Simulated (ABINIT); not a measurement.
**Run report: SrNbO3, optical-spectrum calculation (part 1 of 2)**

SrNbO3 (5 atoms in the cell), computed with Kohn-Sham DFT of a periodic cell, PBEsol, PseudoDojo NC SR PBEsol v0.4.1 standard, no spin polarisation (ABINIT 10.8.3).

The structure derives from a Materials Project entry.

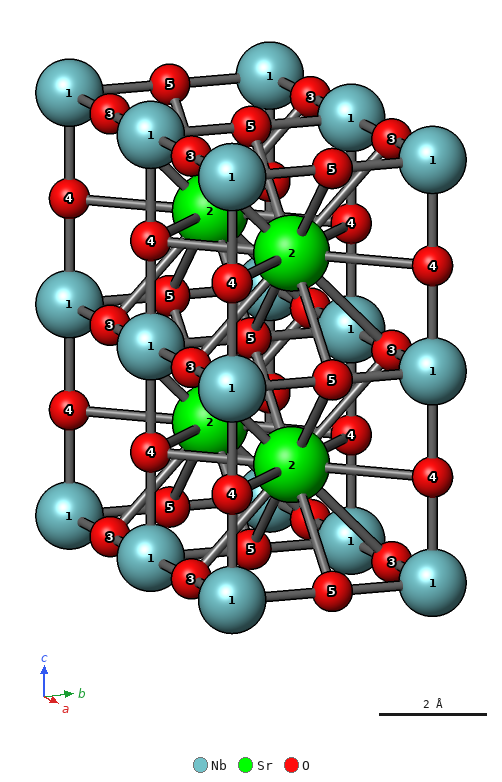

**Figure 1.** The structure (ball-and-stick view of the cell of the calculation, repeated 2 × 1 × 2, seen slightly off an axis; atoms are numbered from 1 in the order of the input). An atom can appear more than once, as a periodic image.

**Input file**
```
ndtset 3

pp_dirpath "./"
pseudos "Nb.upf, Sr.upf, O.upf"

acell 3*1.0 Angstrom
rprim
     4.0696897567     0.0000000000     0.0000000000
     0.0000000000     4.0696897567     0.0000000000
     0.0000000000     0.0000000000     4.0696897567
ntypat 3
znucl 41 38 8
natom 5
typat 1 2 3 3 3
xred
            0.0            0.0            0.0
            1/2            1/2            1/2
            1/2            0.0            0.0
            0.0            0.0            1/2
            0.0            1/2            0.0

ecut 37.0

ngkpt 8 8 8
nshiftk 1
shiftk 0.5 0.5 0.5
istwfk *1

ixc -116133

occopt 3
tsmear 0.00183747

nstep 80

iomode 3
prteig 0
prtebands 0

nband1 25
tolvrs1 1.0e-12
prtden1 1
prtwf1 0
kptopt1 1

iscf2 -3
getden2 1
nband2 30
nbdbuf2 4
tolwfr2 1.0e-12
nstep2 120
prtden2 0
kptopt2 1

optdriver3 8
wfk_task3 "wfk_optics_fullbz"
getwfk3 2
nband3 26
kptopt3 1
prtevk3 1
inclvkb3 2
```

**File optic.abi**
```
&FILES
 ddkfile_1 = 'runo_DS3_1_EVK.nc',
 ddkfile_2 = 'runo_DS3_2_EVK.nc',
 ddkfile_3 = 'runo_DS3_3_EVK.nc',
 wfkfile = 'runo_DS3_WFK.nc'
/
&PARAMETERS
 broadening = 0.003675,
 domega = 0.002,
 maxomega = 0.8,
 scissor = 0.000000,
 tolerance = 0.002
/
&COMPUTATIONS
 num_lin_comp = 1,
 lin_comp = 11,
 num_nonlin_comp = 0
/
```

Run on 1 thread of Arm Neoverse V1, 24 GiB of memory available, shared host.

Run as:
```bash
abinit run.abi > log 2>&1
optic optic.abi > optic.log 2>&1
```

**Output**
```
.Version 10.8.3 of ABINIT
 DATASET    1 : space group Pm -3 m (#221); Bravais cP (primitive cubic)
================================================================================
 Values of the parameters that define the memory need for DATASET  1.
     intxc =       0    ionmov =       0      iscf =       7    lmnmax =       6
     lnmax =       6     mgfft =      45  mpssoang =       3    mqgrid =    3001
     natom =       5  nloc_mem =       1    nspden =       1   nspinor =       1
    nsppol =       1      nsym =      48    n1xccc =    2501    ntypat =       3
    occopt =       3   xclevel =       2
       mpw =        4906          nfft =       91125          nkpt =          20
================================================================================
================================================================================

 DATASET    2 : space group Pm -3 m (#221); Bravais cP (primitive cubic)
================================================================================
 Values of the parameters that define the memory need for DATASET  2.
     intxc =       0    ionmov =       0      iscf =      -3    lmnmax =       6
     lnmax =       6     mgfft =      45  mpssoang =       3    mqgrid =    3001
     natom =       5  nloc_mem =       1    nspden =       1   nspinor =       1
    nsppol =       1      nsym =      48    n1xccc =    2501    ntypat =       3
    occopt =       3   xclevel =       2
       mpw =        4906          nfft =       91125          nkpt =          20
================================================================================
================================================================================

 DATASET    3 : space group Pm -3 m (#221); Bravais cP (primitive cubic)
================================================================================
 Values of the parameters that define the memory need for DATASET  3.
     intxc =       0    ionmov =       0      iscf =       7    lmnmax =       6
     lnmax =       6     mgfft =      45  mpssoang =       3    mqgrid =    3001
     natom =       5  nloc_mem =       1    nspden =       1   nspinor =       1
    nsppol =       1      nsym =      48    n1xccc =    2501    ntypat =       3
    occopt =       3   xclevel =       2
       mpw =        4906          nfft =       91125          nkpt =          20
================================================================================
================================================================================

--------------------------------------------------------------------------------
------------- Echo of variables that govern the present computation ------------
--------------------------------------------------------------------------------
 -outvars: echo values of preprocessed input variables --------
            acell      1.8897261259E+00  1.8897261259E+00  1.8897261259E+00 Bohr
              amu      9.29063800E+01  8.76200000E+01  1.59994000E+01
             ecut      3.70000000E+01 Hartree
           getden1          0
           getden2          1
           getden3          0
           getwfk1          0
           getwfk2          0
           getwfk3          2
             iscf1          7
             iscf2         -3
             iscf3          7
              ixc     -116133
           jdtset        1    2    3
         kptrlatt        8    0    0      0    8    0      0    0    8
          kptrlen      6.15247925E+01
            natom           5
            nband1         25
            nband2         30
            nband3         26
           nbdbuf1          0
           nbdbuf2          4
           nbdbuf3          0
           ndtset           3
            ngfft          45      45      45
             nkpt          20
            nstep1         80
            nstep2        120
            nstep3         80
             nsym          48
           ntypat           3
           occopt           3
        optdriver1          0
        optdriver2          0
        optdriver3          8
           prtden1          1
           prtden2          0
           prtden3          1
        prtebands           0
           prteig           0
           prtevk1          0
           prtevk2          0
           prtevk3          1
            prtwf1          0
            prtwf2          1
            prtwf3          1
            rprim      4.0696897567E+00  0.0000000000E+00  0.0000000000E+00
                       0.0000000000E+00  4.0696897567E+00  0.0000000000E+00
                       0.0000000000E+00  0.0000000000E+00  4.0696897567E+00
           shiftk      5.00000000E-01  5.00000000E-01  5.00000000E-01
          spgroup         221
           tolvrs1     1.00000000E-12
           tolvrs2     0.00000000E+00
           tolvrs3     0.00000000E+00
           tolwfr1     0.00000000E+00
           tolwfr2     1.00000000E-12
           tolwfr3     0.00000000E+00
           tsmear      1.83747000E-03 Hartree
            typat      1  2  3  3  3
         wfk_task1          0
         wfk_task2          0
         wfk_task3          7
           xangst      0.0000000000E+00  0.0000000000E+00  0.0000000000E+00
                       2.0348448783E+00  2.0348448783E+00  2.0348448783E+00
                       2.0348448783E+00  0.0000000000E+00  0.0000000000E+00
                       0.0000000000E+00  0.0000000000E+00  2.0348448783E+00
                       0.0000000000E+00  2.0348448783E+00  0.0000000000E+00
            xcart      0.0000000000E+00  0.0000000000E+00  0.0000000000E+00
                       3.8452995288E+00  3.8452995288E+00  3.8452995288E+00
                       3.8452995288E+00  0.0000000000E+00  0.0000000000E+00
                       0.0000000000E+00  0.0000000000E+00  3.8452995288E+00
                       0.0000000000E+00  3.8452995288E+00  0.0000000000E+00
             xred      0.0000000000E+00  0.0000000000E+00  0.0000000000E+00
                       5.0000000000E-01  5.0000000000E-01  5.0000000000E-01
                       5.0000000000E-01  0.0000000000E+00  0.0000000000E+00
                       0.0000000000E+00  0.0000000000E+00  5.0000000000E-01
                       0.0000000000E+00  5.0000000000E-01  0.0000000000E+00
            znucl       41.00000   38.00000    8.00000

================================================================================

 chkinp: Checking input parameters for consistency, jdtset=   1.

 chkinp: Checking input parameters for consistency, jdtset=   2.

 chkinp: Checking input parameters for consistency, jdtset=   3.

================================================================================
== DATASET  1 ==================================================================

--- !DatasetInfo
iteration_state: {dtset: 1, }
dimensions: {natom: 5, nkpt: 20, mband: 25, nsppol: 1, nspinor: 1, nspden: 1, mpw: 4906, }
cutoff_energies: {ecut:  37.0, pawecutdg:  -1.0, }
electrons: {nelect:   4.10000000E+01, charge:   0.00000000E+00, occopt:   3.00000000E+00, tsmear:   1.83747000E-03, }
meta: {optdriver: 0, ionmov: 0, optcell: 0, iscf: 7, paral_kgb: 0, }
...

 Real(R)+Recip(G) space primitive vectors, cartesian coordinates (Bohr,Bohr^-1):
 R(1)=  7.6905991  0.0000000  0.0000000  G(1)=  0.1300289  0.0000000  0.0000000
 R(2)=  0.0000000  7.6905991  0.0000000  G(2)=  0.0000000  0.1300289  0.0000000
 R(3)=  0.0000000  0.0000000  7.6905991  G(3)=  0.0000000  0.0000000  0.1300289
 Unit cell volume ucvol=  4.5486290E+02 bohr^3
 Angles (23,13,12)=  9.00000000E+01  9.00000000E+01  9.00000000E+01 degrees

 getcut: wavevector=  0.0000  0.0000  0.0000  ngfft=  45  45  45
         ecut(hartree)=     37.000   => boxcut(ratio)=   2.08942

--- Pseudopotential description ------------------------------------------------
- pspini: atom type   1  psp file is ./Nb.upf
  41.00000  13.00000  180301                  znucl, zion, pspdat
12 -116133 2 -1 1660                          pspcod,pspxc,lmax,lloc,mmax
     nproj     2     2     2

- pspini: atom type   2  psp file is ./Sr.upf
  38.00000  10.00000  180301                  znucl, zion, pspdat
12 -116133 2 -1 1834                          pspcod,pspxc,lmax,lloc,mmax
     nproj     2     2     2

- pspini: atom type   3  psp file is ./O.upf
   8.00000   6.00000  180301                  znucl, zion, pspdat
12 -116133 2 -1 936                           pspcod,pspxc,lmax,lloc,mmax
     nproj     2     2     1

   1.91959359E+03                                ecore*ucvol(ha*bohr**3)
--------------------------------------------------------------------------------

================================================================================

--- !BeginCycle
iteration_state: {dtset: 1, }
solver: {iscf: 7, nstep: 80, nline: 4, wfoptalg: 0, }
tolerances: {tolvrs: 1.00E-12, }
...

     iter   Etot(hartree)      deltaE(h)  residm     vres2
 ETOT  1  -145.63578685912    -1.456E+02 1.424E-01 1.710E+03
 ETOT  2  -144.69248812226     9.433E-01 4.098E-02 4.626E+03
 ETOT  3  -146.17021051918    -1.478E+00 1.310E-02 9.228E+01
 ETOT  4  -146.19671455643    -2.650E-02 4.937E-03 6.514E+00
 ETOT  5  -146.19455763251     2.157E-03 1.371E-03 1.170E+01
 ETOT  6  -146.19754728615    -2.990E-03 1.395E-03 4.399E-01
 ETOT  7  -146.19762327782    -7.599E-05 1.167E-03 1.267E-03
 ETOT  8  -146.19762348994    -2.121E-07 5.591E-04 6.280E-04
 ETOT  9  -146.19762361461    -1.247E-07 5.721E-04 9.850E-05
 ETOT 10  -146.19762363233    -1.772E-08 2.674E-04 9.158E-07
 ETOT 11  -146.19762363259    -2.597E-10 4.288E-04 1.098E-07
 ETOT 12  -146.19762363261    -2.450E-11 1.967E-04 1.671E-09
 ETOT 13  -146.19762363260     7.390E-12 2.786E-04 1.637E-11
 ETOT 14  -146.19762363262    -1.256E-11 1.162E-04 1.648E-11
 ETOT 15  -146.19762363260     1.322E-11 1.715E-04 4.128E-14

 At SCF step   15       vres2   =  4.13E-14 < tolvrs=  1.00E-12 =>converged.

 Cartesian components of stress tensor (hartree/bohr^3)
  sigma(1 1)=  2.55372873E-04  sigma(3 2)=  0.00000000E+00
  sigma(2 2)=  2.55372873E-04  sigma(3 1)=  0.00000000E+00
  sigma(3 3)=  2.55372873E-04  sigma(2 1)=  0.00000000E+00

--- !ResultsGS
iteration_state: {dtset: 1, }
comment   : Summary of ground state results
lattice_vectors:
- [  7.6905991,   0.0000000,   0.0000000, ]
- [  0.0000000,   7.6905991,   0.0000000, ]
- [  0.0000000,   0.0000000,   7.6905991, ]
lattice_lengths: [   7.69060,    7.69060,    7.69060, ]
lattice_angles: [ 90.000,  90.000,  90.000, ] # degrees, (23, 13, 12)
lattice_volume:   4.5486290E+02
convergence: {deltae:  1.322E-11, res2:  4.128E-14, residm:  1.715E-04, diffor: null, }
etotal    :  -1.46197624E+02
entropy   :   0.00000000E+00
fermie    :   3.74482738E-01
cartesian_stress_tensor: # hartree/bohr^3
- [  2.55372873E-04,   0.00000000E+00,   0.00000000E+00, ]
- [  0.00000000E+00,   2.55372873E-04,   0.00000000E+00, ]
- [  0.00000000E+00,   0.00000000E+00,   2.55372873E-04, ]
pressure_GPa:  -7.5133E+00
xred      :
- [  0.0000E+00,   0.0000E+00,   0.0000E+00, Nb]
- [  5.0000E-01,   5.0000E-01,   5.0000E-01, Sr]
- [  5.0000E-01,   0.0000E+00,   0.0000E+00,  O]
- [  0.0000E+00,   0.0000E+00,   5.0000E-01,  O]
- [  0.0000E+00,   5.0000E-01,   0.0000E+00,  O]
cartesian_forces: # hartree/bohr
- [ -0.00000000E+00,  -0.00000000E+00,  -0.00000000E+00, ]
- [ -0.00000000E+00,  -0.00000000E+00,  -0.00000000E+00, ]
- [ -0.00000000E+00,  -0.00000000E+00,  -0.00000000E+00, ]
- [ -0.00000000E+00,  -0.00000000E+00,  -0.00000000E+00, ]
- [ -0.00000000E+00,  -0.00000000E+00,  -0.00000000E+00, ]
force_length_stats: {min:   0.00000000E+00, max:   0.00000000E+00, mean:   0.00000000E+00, }
...

 Integrated electronic density in atomic spheres:
```
